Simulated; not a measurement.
## RbFeF₄: an electron-density study

Space group P4/mmm; not relaxed (largest force 0.4 eV/Å); the calculation finds a residual pressure of about 4 GPa at this fixed cell; spin-polarised. Net moment 5.0 μB in the 6-atom cell of the calculation; other magnetic orders weren't tried. Effective Hubbard U: 5.3 eV on Fe d. The cell comes from a database of computed structures, not from a measurement.

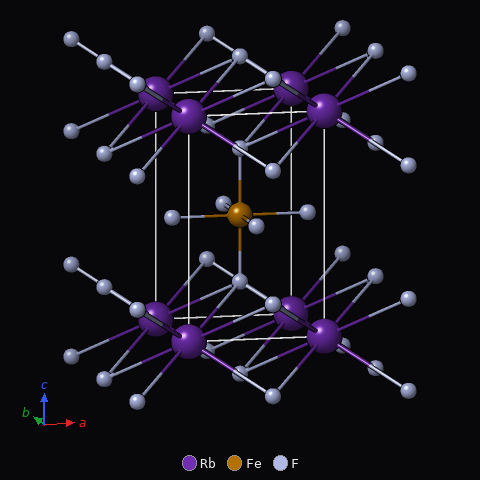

The conventional cell.

```yaml
crystal:
  lattice:
    - [3.89406, 0.00000, 0.00000]
    - [0.00000, 3.89406, 0.00000]
    - [0.00000, 0.00000, 6.37808]
  atoms:
    - { symbol: Rb, position: [0.00000, 0.00000, 0.00000] }
    - { symbol: Fe, position: [0.50000, 0.50000, 0.50000] }
    - { symbol: F, position: [0.50000, 0.50000, 0.79595] }
    - { symbol: F, position: [0.50000, 0.50000, 0.20405] }
    - { symbol: F, position: [0.50000, 0.00000, 0.50000] }
    - { symbol: F, position: [0.00000, 0.50000, 0.50000] }
```

These are results of DFT PBE+U, scalar-relativistic, plane waves, PAW, not measurements.

Core electrons are frozen (PAW), so the maps are meaningful between the atoms, not at the nuclei.

## 1. Bonding charge

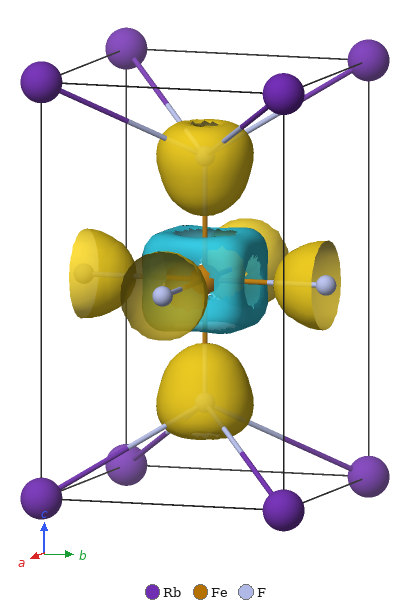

Deformation density (self-consistent density less superposed neutral spherical atoms): yellow surfaces at +0.08 and cyan ones at −0.08 e/Å³, in the conventional cell seen slightly off an axis (the regions close to the nuclei are left out). Cores are masked to 1.0 Å (Rb), 0.9 Å (Fe) and 0.6 Å (F).

Where does charge go when the atoms form this crystal?

F–Fe (1.89 Å): Δρ is +0.07 e/Å³ at the midpoint (close to a masked core, so read it with care). F–Rb (3.05 Å): Δρ is −0.008 e/Å³ at the midpoint, so little or no bond charge builds up halfway. Over the whole cell, outside the masked cores, the largest gain lies at the edge of the masked core of F, and the largest loss lies at the edge of the masked core of Fe. The rearranged charge, half the integral of |Δρ|, is about 0.22 e an atom. Bader charges: Rb +0.92, Fe +2.12 and F −0.76 e.

## 2. States by energy

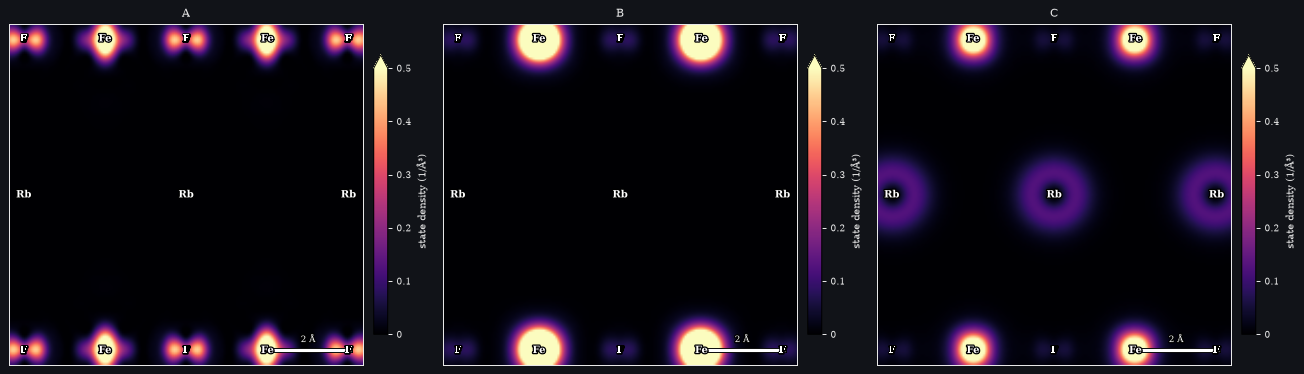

RbFeF₄: densities of the states in three energy windows, on the (011̄) plane of the conventional cell.

Match the panels to the energy ranges (zero at the valence-band maximum): −9.0 to −6.0 eV, −0.6 to 0.0 eV and +2.4 to +4.9 eV.

Panel A: −0.6 to 0.0 eV, the top of the valence band, mainly F 2p (80 %) and Fe 3d (15 %).
Panel B: +2.4 to +4.9 eV, a separate group of bands, mainly Fe 3d (85 %) and F 2p (15 %).
Panel C: −9.0 to −6.0 eV, the lower third of the upper valence band, mainly Rb 4p (55 %) and Fe 3d (40 %).
The characters are Löwdin shares on a minimal set of atomic orbitals.

## 3. Taking out a sublattice

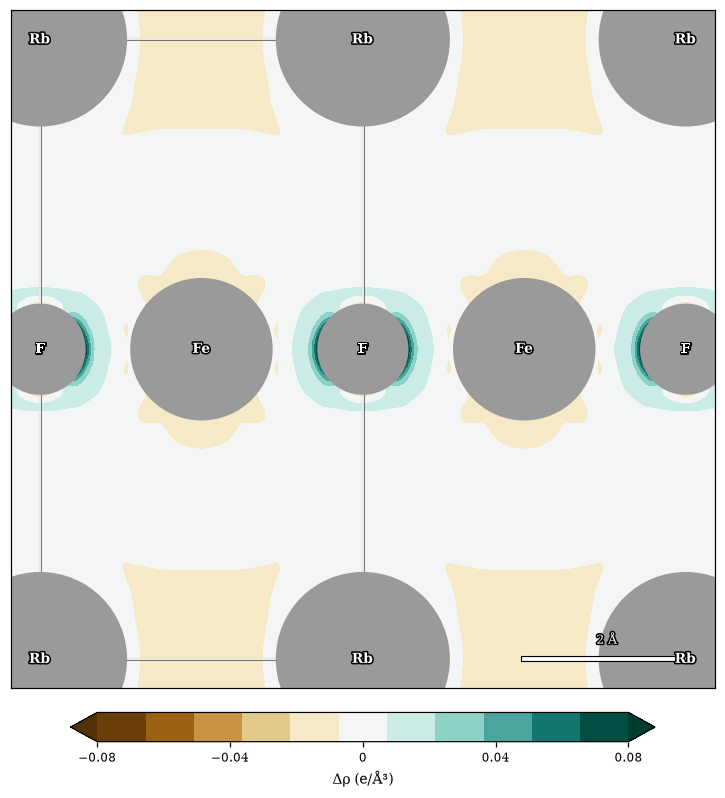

Density of the crystal less the densities of its Rb sublattice and of the rest (Fe and F), each computed alone with the atoms in place (the rest with spin, the Rb sublattice without): a map on the (101) plane of the conventional cell, with grey discs over the atomic cores. Cores are masked to 1.0 Å (Rb), 0.9 Å (Fe) and 0.6 Å (F).

How does charge move when the Rb sublattice is put in?

Over the whole cell, outside the masked cores, the largest gain lies at the edge of the masked core of F, and the largest loss, 0.02 e/Å³, lies 1.0 Å from an iron nucleus and 1.0 Å from a fluorine one. About 0.5 e is rearranged for each Rb atom. By Bader's partition Rb carries +0.92 e, so it gives electrons to the rest.

How much energy binds the Rb sublattice to the rest, with both frozen?

E(crystal) − E(Rb sublattice) − E(rest) is −6.9 eV for each Rb atom (negative: bound). The references are the frozen sublattices, not the elements, so this isn't a formation energy. A moment in a sublattice run without spin would make it less negative.

## 4. Change of volume

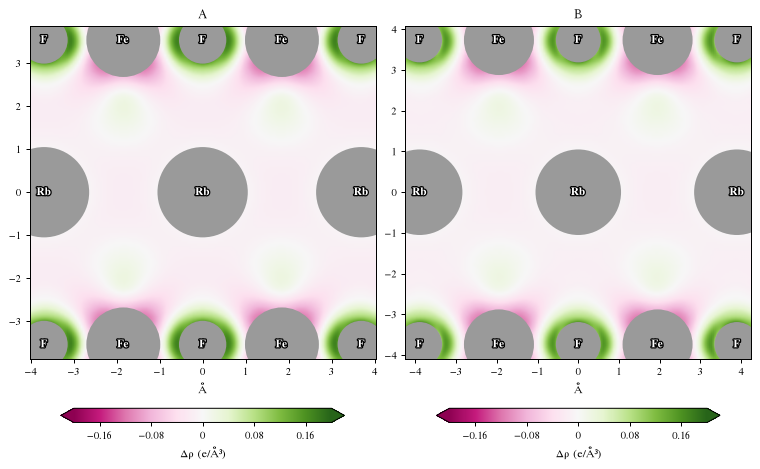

RbFeF₄: deformation density on the (011) plane of the conventional cell at two volumes, with the same fractional coordinates and one colour scale. Grey discs cover the cores.

Which panel is the larger cell, by how much, and what changes?

B is the larger cell: A has 85 % of the volume of B. The pressure is 4 GPa in B and 24 GPa in A. Bader charges in B: Rb +0.92, Fe +2.12 and F −0.76 e; in A: Rb +0.91, Fe +2.12 and F −0.76 e. The rearranged charge is 0.22 e an atom in B and 0.21 e in A. The net moment is 5.00 μB a cell in B and 5.00 μB in A. The scaled cell isn't relaxed: forces reach 2.6 eV/Å.

## 5. Holes and electrons

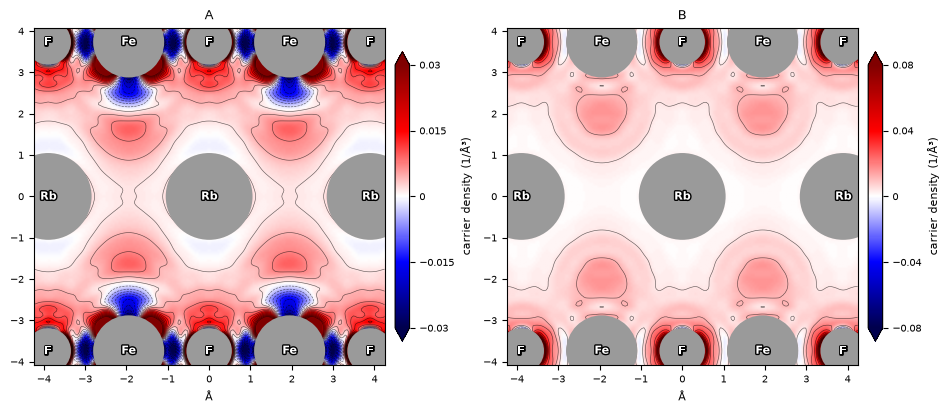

RbFeF₄, doped once with holes and once with electrons (0.2 e in the calculation's cell of 6 atoms, uniform background, atoms fixed). Each panel shows the carrier's density (positive where it sits) on the (011̄) plane of the conventional cell; grey discs cover the cores. Cores are masked to 1.0 Å (Rb), 0.9 Å (Fe) and 0.6 Å (F).

Tell the hole from the electron.

A is the electron: outside the cores it is densest at the edge of the masked core of Fe; it divides as F about 55 %, Fe about 40 % and Rb about 10 %. B is the hole: outside the cores it is densest at the edge of the masked core of F; it divides as F about 80 %, Fe about 10 % and Rb about 10 %. Shares are sums over atomic cells sized by the Bader volumes, which fill 30 % (Rb), under 10 % (Fe) and 65 % (F) of the cell, so only an excess over these marks a preference; they are shares of the net change, screening included, and the band-edge orbitals themselves can be more concentrated.

## 6. Putting it together

The hole favours F (80 % of it on 65 % of the volume), in line with the top of the valence band, which is mainly F 2p. The electron favours Fe (40 % of it on under 10 % of the volume), in line with the bottom of the conduction band, which is mainly Fe 3d. A carrier enters the states at the band edge, and screening then spreads part of it over the cell. The two pressures give a mean stiffness −ΔP/Δln V of about 123 GPa over this range, with the atoms held at their fractional positions.

Run times: 19 s (base cell), 3.4 s (state densities), 17 s (the rest), 1.9 s (sublattice Rb), 20 s (scaled cell), 20 s (electron) and 20 s (hole), on 2 threads of Intel(R) Xeon(R) 6975P-C (Granite Rapids), with other jobs on the host.
